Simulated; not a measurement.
Field-gradient calculation of ZnS

The run: field-gradient calculation of ZnS (F-43m, 2 atoms in the cell). Method and program: DFT, PBE, plane waves, PAW, spin-polarised.

Figures and captions count atoms from 1; the log counts them from 0 in places.

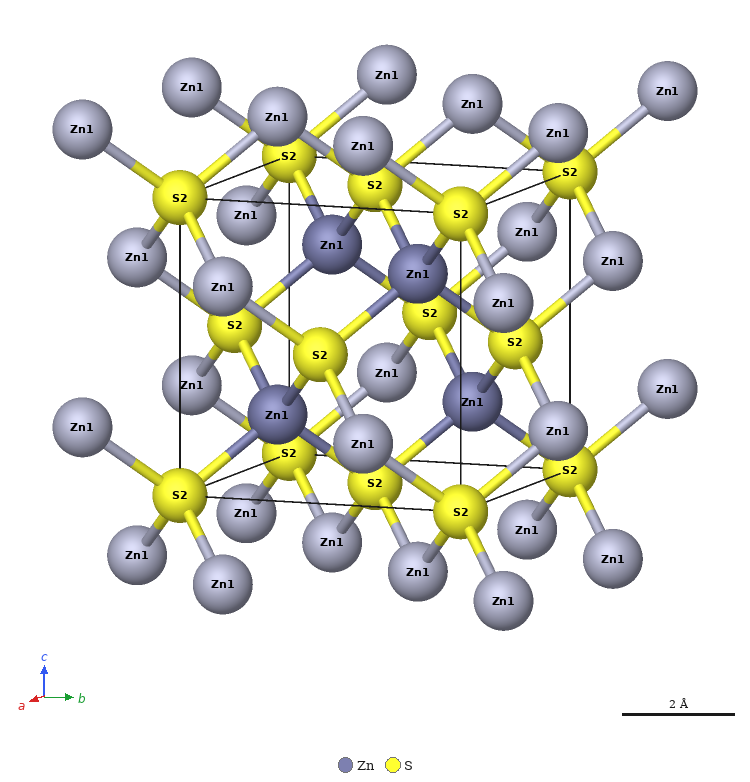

*The input geometry (ball-and-stick view of the cell 4 times as large as that of the calculation, set on its symmetry axes, seen slightly off an axis; neighbours outside the cell are drawn fainter; atoms are numbered from 1 in the order of the input).*

### Input file
```yaml
crystal:
  lattice:
    - [0.0, 2.702, 2.702]
    - [2.702, 0.0, 2.702]
    - [2.702, 2.702, 0.0]
  atoms:
    - { symbol: Zn, position: [0.25, 0.25, 0.25], spin: 3.0 }
    - { symbol: S, position: [0.0, 0.0, 0.0], spin: 1.0 }
kpoints:
  mp_grid: { grid: [9, 9, 9] }
scf:
  occupations: { method: fermi_dirac, width: 0.02 }
hamiltonian:
  xc: pbe
  pseudopotentials: { kind: paw, frozen_core: stored }
output:
  forces: true
  stress: true
  populations: true
  efg: { quadrupole_moments_barn: { Zn: 0.122, S: -0.0694 } }
basis:
  ecutwfc: "14.7 Ry"
magnetization:
  spin_polarized: true
```

Machine: 1 thread of Intel Xeon (Granite Rapids), 64 GiB of memory available, shared host.

Launch command:
```bash
dft run input.yaml --threads 1 --pin off --max-ram 3072MiB --backend cpu --events-out ev --progress --plain --runs-dir out
```

### The program's output
```
Warning: basis.ecutwfc = 200.00368890801178 eV is below the records' recommended 420 eV, and the density's cutoff is lower with it unless basis.ecutrho_ratio is high enough to keep the records' density cutoff: compare with a run at a higher cutoff
Engine: dft, x86_64-unknown-linux-gnu
Pseudopotentials: kind: paw
Pseudopotential: Zn, paw, valence charge 12, recommended cutoff 420 eV (normal), Zn.paw
Pseudopotential: S, paw, valence charge 6, recommended cutoff 420 eV (normal), S.paw
Functional definition: PBE
  parameter kappa = 0.804
  parameter beta = 0.06672455060314922
  exchange = pbe_x(kappa = kappa, mu = beta*pi^2/3)
  correlation = pbe_c(beta = beta)
Crystal: 2 atoms, lattice volume = 39.454 Å³
Basis set: ecut = 200.00368890801178 eV, 259 PW (Γ), exchange–correlation on 36×36×36 points (8 copies of the dense FFT grid, shifted against one another)
Bands: 15, of which v1, the nominal top of the filled ones, is band 9 counted from 1 (8 counted from 0)
Symmetry: 24 space group operations
Space group: F-43m (ITA 216), of the structure as read, at distance tolerance 3.4e-5 Å
Magnetic group: BNS 216.74 (UNI 1576), of the structure as read, at distance tolerance 3.4e-5 Å
k-points: 35 of 729 (time reversal used)
Non-local potential: Zn, projectors of the file, l = 0: 2, l = 1: 2, l = 2: 3, l = 3: 1
Non-local potential: S, projectors of the file, l = 0: 2, l = 1: 2, l = 2: 2
PAW form: soft (Blöchl's): semilocal exchange-correlation on the pseudo side does not see the compensation charge
PAW one-centre angular grid: Zn, 590 points (default); XC on 64 Gauss nodes
PAW one-centre angular grid: S, 110 points (default); XC on 64 Gauss nodes
Initial density: superposition of atomic densities (chi_scale 0.1, normalization cell, long waves kept (reshape's long-wave potential 0.00 eV rms))
Starting moments: Σ|m| = 4 μB on 2 of 2 sites
Initial wavefunctions: pseudopotential atomic-orbital guess
Functional: x = pbe(κ = 0.804, μ = 0.2195149727645171), c = pbe(β = 0.06672455060314922)
iter 1 solved again at ethr=2.85e-3 eV; its pass at ethr=3.10e-3 eV (dr2=5.13e-1 eV) is discarded
SCF iter   1: F=—  HF=-4215.406093 eV  |F-HF|=—  |Δ(HF+E_count)|=         —  Δρ=2.35e-1 (↑2.35e-1 ↓2.04e-1)  dr2=5.13e-1  dr2_m=1.74e1  M=0.000 μB ∫|m|=0.135 μB  β_m=0.30  ethr=2.85e-3  ⟨swp⟩=1.0  Hψ=7294  notcnv=0
preconditioner: auto → none  [insulator: Δε(μ)=1.151 eV  Ē_g=14.203 eV  σ=0.020 eV  W_gap=1.00  n_scr=14 (ndim 8)  ℏωp=25.1 eV  f_vac=0.019  D(μ)=0.00/eV (n_scr^D=0)  ε∞_Penn≈4.1]
SCF iter   2: F=—  HF=-4215.338615 eV  |F-HF|=—  |Δ(HF+E_count)|=   6.75e-2  Δρ=1.63e-1 (↑1.50e-1 ↓1.63e-1)  dr2=1.32e-1  dr2_m=8.83e0  M=0.000 μB ∫|m|=0.080 μB  β_m=0.30  ethr=2.85e-3  ⟨swp⟩=2.2  Hψ=2045  notcnv=0
SCF iter   3: F=—  HF=-4215.640857 eV  |F-HF|=—  |Δ(HF+E_count)|=   3.02e-1  Δρ=1.19e-1 (↑1.02e-1 ↓1.19e-1)  dr2=1.17e-1  dr2_m=4.42e0  M=0.000 μB ∫|m|=0.055 μB  β_m=0.30  ethr=7.34e-4  ⟨swp⟩=2.5  Hψ=2309  notcnv=0  defer=21
SCF iter   4: F=—  HF=-4215.754908 eV  |F-HF|=—  |Δ(HF+E_count)|=   1.14e-1  Δρ=8.12e-2 (↑7.51e-2 ↓8.12e-2)  dr2=1.00e-2  dr2_m=2.21e0  M=0.000 μB ∫|m|=0.039 μB  β_m=0.30  ethr=6.49e-4  ⟨swp⟩=2.0  Hψ=1810  notcnv=0  defer=28
SCF iter   5: F=—  HF=-4215.874226 eV  |F-HF|=—  |Δ(HF+E_count)|=   1.19e-1  Δρ=5.57e-2 (↑5.57e-2 ↓5.46e-2)  dr2=6.58e-4  dr2_m=1.10e0  M=0.000 μB ∫|m|=0.030 μB  β_m=0.30  ethr=5.58e-5  ⟨swp⟩=2.5  Hψ=2143  notcnv=0  defer=110
SCF iter   6: F=—  HF=-4215.933130 eV  |F-HF|=—  |Δ(HF+E_count)|=   5.89e-2  Δρ=3.92e-2 (↑3.87e-2 ↓3.92e-2)  dr2=1.44e-4  dr2_m=5.49e-1  M=0.000 μB ∫|m|=0.022 μB  β_m=0.30  ethr=3.66e-6  ⟨swp⟩=1.5  Hψ=1675  notcnv=0  defer=110
SCF iter   7: F=—  HF=-4215.962552 eV  |F-HF|=—  |Δ(HF+E_count)|=   2.94e-2  Δρ=2.76e-2 (↑2.75e-2 ↓2.76e-2)  dr2=3.01e-6  dr2_m=2.74e-1  M=0.000 μB ∫|m|=0.016 μB  β_m=0.30  ethr=7.98e-7  ⟨swp⟩=2.0  Hψ=1604  notcnv=0  defer=110
Mixer restart at iter 7: flushing history
spin-set hold released at iteration 7 (site moments contracting): the magnetisation degrees of freedom join the quasi-Newton model from the next iteration; the mixer history was flushed
SCF iter   8: F=—  HF=-4215.977199 eV  |F-HF|=—  |Δ(HF+E_count)|=   1.46e-2  Δρ=1.95e-2 (↑1.94e-2 ↓1.95e-2)  dr2=4.97e-7  dr2_m=1.37e-1  M=0.000 μB ∫|m|=0.012 μB  β_m=0.65  ethr=1.67e-8  ⟨swp⟩=2.5  Hψ=1801  notcnv=0  defer=110
SCF iter   9: F=—  HF=-4215.991666 eV  |F-HF|=—  |Δ(HF+E_count)|=   1.45e-2  Δρ=7.02e-5 (↑6.27e-5 ↓7.02e-5)  dr2=5.92e-7  dr2_m=1.43e-6  M=0.000 μB ∫|m|=0.001 μB  β_m=0.74  ethr=2.76e-9  ⟨swp⟩=3.0  Hψ=2303  notcnv=0  defer=110
SCF iter  10: F=—  HF=-4215.991491 eV  |F-HF|=—  |Δ(HF+E_count)|=   1.76e-4  Δρ=3.03e-5 (↑2.96e-5 ↓3.03e-5)  dr2=4.57e-7  dr2_m=2.29e-7  M=0.000 μB ∫|m|=0.001 μB  β_m=0.78  ethr=2.76e-9  ⟨swp⟩=2.0  Hψ=1877  notcnv=0  defer=110
SCF iter  11: F=—  HF=-4215.991491 eV  |F-HF|=—  |Δ(HF+E_count)|=   5.74e-7  Δρ=1.85e-5 (↑1.85e-5 ↓1.49e-5)  dr2=2.90e-7  dr2_m=4.37e-8  M=0.000 μB ∫|m|=0.000 μB  β_m=0.69  ethr=2.54e-9  ⟨swp⟩=2.0  Hψ=1570  notcnv=0  defer=110
SCF iter  12: F=—  HF=-4215.991491 eV  |F-HF|=—  |Δ(HF+E_count)|=   1.79e-8  Δρ=5.23e-6 (↑5.02e-6 ↓5.23e-6)  dr2=7.49e-9  dr2_m=7.54e-9  M=0.000 μB ∫|m|=0.000 μB  β_m=0.83  ethr=5.56e-10  ⟨swp⟩=5.9  Hψ=4374  notcnv=0
SCF iter  13: F=—  HF=-4215.991491 eV  |F-HF|=—  |Δ(HF+E_count)|=   1.21e-8  Δρ=1.88e-6 (↑1.88e-6 ↓4.39e-7)  dr2=1.41e-9  dr2_m=4.05e-10  M=0.000 μB ∫|m|=0.000 μB  β_m=0.77  ethr=4.16e-11  ⟨swp⟩=3.0  Hψ=2590  notcnv=0
SCF iter  14: F=-4215.991491 eV  HF=-4215.991491 eV  |F-HF|=2.73e-12  |Δ(HF+E_count)|=  1.92e-10  Δρ=2.44e-7 (↑1.10e-7 ↓2.44e-7)  dr2=1.52e-11  dr2_m=7.98e-12  M=0.000 μB ∫|m|=0.000 μB  ethr=7.86e-12  ⟨swp⟩=2.5  Hψ=2049  notcnv=0
SCF 1 converged in 14 iterations: F = -4215.991491 eV  dr2 = 1.52e-11
  greatest PAW one-centre occupation: 0.992 electrons in one spin orbital (limit 2), on the Zn atom at site 0 (counted from 0), in its partial waves of l = 2
```

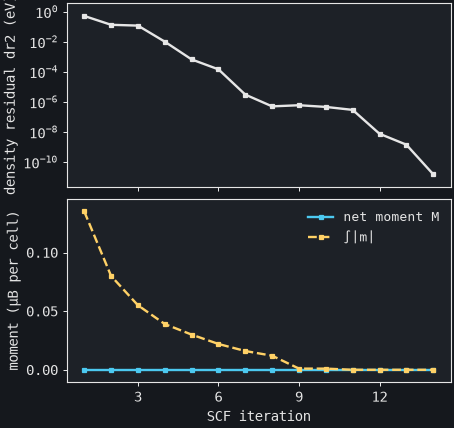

*Convergence of the self-consistent field: density residual dr2 and magnetic moment against the SCF iteration.*

The residual falls almost steadily, with no more than small rises. The net moment stays at 0.0 μB per cell, and ∫|m| falls to zero.

```
WARN: the starting moments were not kept: the SCF closed with an absolute magnetisation of 2.8e-6 μB, where they sum to 4 μB in size (2 sites). That is at most 0.1 of that sum. Measured as dr2_m measures the in/out step, that magnetisation stands 1.1e-12 eV from none, at or under the dr2_threshold of 1.0e-7 eV: it is no larger than a step whose dr2_m would equal this threshold. The system may hold no moment; this SCF shows only that its start led to no more than that. To try another start: raise the starting moments (crystal.atoms[].spin, magnetization.per_species, magnetization.initial_magnetization, or on a non-collinear deck that types none of these the spinor_matrix: blocks that start its atoms; where the total moment is fixed, keep their sum and leave initial_magnetization as it is; typed ones take the place of any that the run laid by itself, positive ones on a crystal's lanthanoids without a Hubbard term where scf.initial_density.shell_occupations: [] is typed) or, if the notice of its spin-set hold's release reads "site moments contracting" or "site moments show no strong build", lengthen the hold (scf.mixing.spin_hold: { on: { confirm: 4 } }). Each may lead to a state that holds a moment. A second SCF, from the converged charge density, with the starting moments and any scf.initial_density.shell_occupations laid on it anew, would have followed, and was not run: the deck does not ask for one (magnetization.retry_lost_moments is false, the default). To let it run, set magnetization.retry_lost_moments: true and run the deck again, where that key's refused combinations let it; where memory then withholds it, that run's warning says so.
SCF converged after 14 iterations
Magnetization: 0.0000 μB (9.0000 up, 9.0000 down)
Absolute magnetization: 0.0000 μB (∫|ρ↑−ρ↓|, with the PAW one-centre terms)
Spin contamination: 0.0000 ħ² per cell (⟨S²⟩ above its minimum at these occupations)
Per-site moments (μB) at R_I (Å): [(-2.724732897929322e-7, 0.9652502644230406), (1.1716706742523392e-6, 0.9652502644230406)]
Free energy (F): -4215.991491 eV
Harris-Foulkes:  -4215.991491 eV  (|F-HF|=2.73e-12)
Internal energy: -4215.991491 eV  (E = F + TS)
E sigma→0 (E₀):  -4215.991491 eV
Fermi energy:    6.690809 eV
--- Per-component energies (eV) ---
  E_band       = -22.829399
  E_kinetic    = 247.794827
  E_local      = -2049.161228  (includes V_loc(G=0)·N_el)
  E_nonlocal   = 673.162804
  E_hartree    = 859.791162
  E_xc         = -234.750412
  E_vxc        = -139.985041  (∫ρ·V_xc dr)
  E_paw        = -2459.411161  (= ΣΔE_a)
  E_vpaw       = -474.184829  (= ΣTr[D̂ρ^β])
  E_aug_tail   = -0.038189  (compensation charges beyond the density's cutoff)
  E_ewald      = -1253.379294
  E_smearing   = -0.000000  (= −TS)
  E_closure    = -0.000000  (closes the sum)
  Σ components = -4215.991491   (vs F -4215.991491, Δ=0.00e0)
--- Forces (eV/Å), atoms counted from 1 ---
  atom   1  Zn    -0.00000000    -0.00000000    -0.00000000
  atom   2  S      0.00000000    -0.00000000     0.00000000
  max |Σ_I F_I| component: 3.70e-17 eV/Å
--- Stress (GPa, compression-positive) ---
        1.320861       0.000000      -0.000000
        0.000000       1.320861       0.000000
        0.000000       0.000000       1.320861
  P = ⅓ Tr σ = 1.3209 GPa (13.209 kbar)
--- PAW observables at the nuclei: V_zz in 10²¹ V/m², potentials from the cell's mean, atoms counted from 1 ---
  atom   1  Zn V_zz =    +0.000000   η = 0.0000   by run symmetry: forbidden   C_q = +0.0000 MHz
            electrostatic potential = -3929.586896 V   contact ρ = 166618.485025 e/Å³   contact ρ_s (e/Å³): all electrons -0.000031, valence -0.000034
  atom   2  S  V_zz =    +0.000000   η = 0.0000   by run symmetry: forbidden   C_q = -0.0000 MHz
            electrostatic potential = -1633.097104 V   contact ρ = 19764.775451 e/Å³   contact ρ_s (e/Å³): all electrons +0.000017, valence +0.000017
--- Band table (eV; the first three rows and the last of 70) ---
  k-point 0 ↑: bands = ["-7.3275", "-3.2225", "-3.2225", "-3.2225", "-2.7724", "-2.7724", "5.4798", "5.4798", "5.4798", "7.8795", "12.2053", "12.2053", "12.2053", "17.5046", "17.8393"]
  k-point 1 ↑: bands = ["-7.2508", "-3.2363", "-3.2363", "-3.2125", "-2.8827", "-2.8827", "4.5450", "5.3657", "5.3657", "8.5749", "12.0824", "12.4034", "12.4034", "17.1728", "17.1728"]
  k-point 2 ↑: bands = ["-7.0292", "-3.2185", "-3.2185", "-3.0221", "-2.9231", "-2.9231", "3.0231", "5.1047", "5.1047", "9.2213", "12.4765", "12.7441", "12.7441", "16.7289", "16.7289"]
  k-point 34 ↓: bands = ["-6.2843", "-3.0682", "-3.0038", "-2.8259", "-2.7881", "-2.4013", "1.1028", "2.7151", "3.2625", "11.3135", "11.6381", "13.3209", "14.8347", "17.6572", "19.5764"]
--- Löwdin populations: 2 sites ---
  site symbol       q [e]    m [muB]
     0     Zn     10.7147    -0.0000
     1      S      7.0895     0.0000
  spilling = 0.010876 (of n_electrons = 18.000000)
```

### File populations.tsv
```
# site	symbol	l	j	q_up	q_dn
# orbitals = lowdin
# n_electrons = 18.000000
# spilling = 0.010876
0	Zn	0_4S	-	0.371714	0.371714
0	Zn	2_3D	-	4.985640	4.985640
1	S	0_3S	-	0.926583	0.926583
1	S	1_3P	-	2.618181	2.618180
```

### Results in brief

- outcome: converged
- space group (tolerance 0.01 Å): F-43m (216)
- electrons treated: 18
- free energy: −4215.9915 eV
- Fermi energy: 6.691 eV
- gap on the k-point mesh: 2.40 eV
- net moment of the cell: 0.00 μB
- integrated absolute moment: 0.00 μB
- pressure: 1.32 GPa
- field gradient V_zz (10²¹ V/m²): zero at all sites
- largest force (length of the vector), held atoms and coordinates included: under 0.001 eV/Å
- wall time: 2.4 s
- peak memory: 0.37 GiB

Settings chosen away from the usual ones: basis.ecutwfc = "14.7 Ry", magnetization = {"spin_polarized": true}. These settings are looser than, or depart from, a standard set-up, so the numbers are not reference values for this system. Warnings of the run: the cutoff is below the recommended one; some starting moments were not kept.
